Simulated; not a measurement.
# Monte Carlo simulation of the spins in EuO

EuO in the cubic space group Fm3̄m; a = 5.144 Å. Classical Heisenberg spins (512 of them), simulated by Monte Carlo with exchange couplings computed with PBEsol with a Hubbard term (U − J = 6.0 eV on Eu, a chosen value on which the result depends).

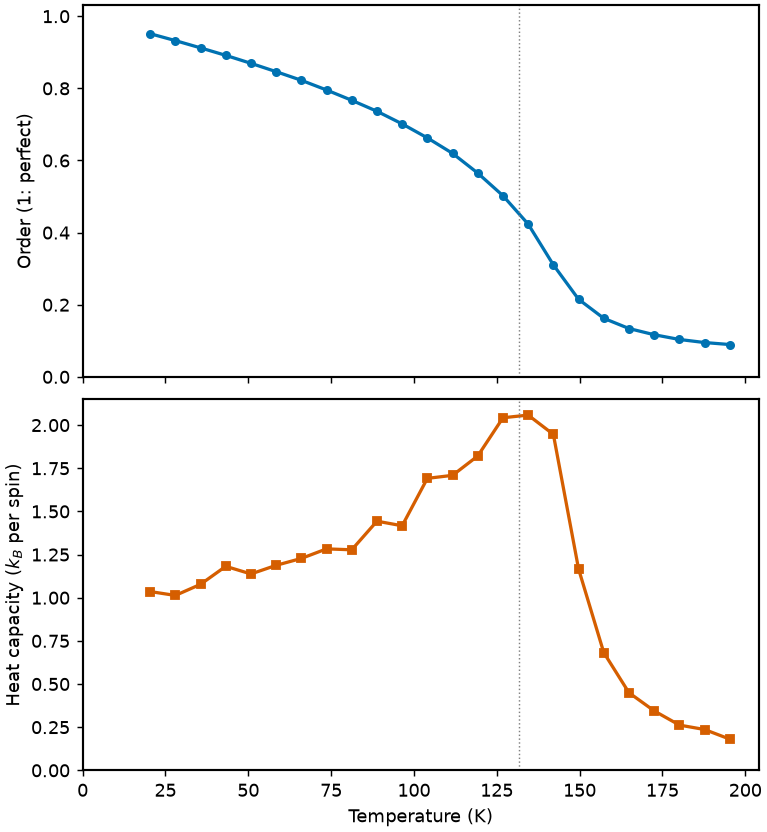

The heat capacity peaks near 132 K, where the ferromagnetic order breaks down. Mean-field theory with the same couplings puts the transition at 168 K, about 30 % higher, because it leaves out the fluctuations of neighbouring spins. The measured transition lies at 69 K. Above the peak a little order remains because the simulated piece of crystal is finite, and the scatter of the points is statistical. Towards low temperature the heat capacity tends to one k_B per spin, not to zero: the spins are classical vectors.

Cost of the run (SCF, exchange couplings and bands, from a saved state, PBEsol+U, spin-polarised, EuO, 2 atoms, k-mesh 10×10×10, cutoff 420 eV): 23 s of wall time on 4 threads of Intel Xeon 6975P-C (Granite Rapids), shared host. The earlier runs whose files it reads are not counted.
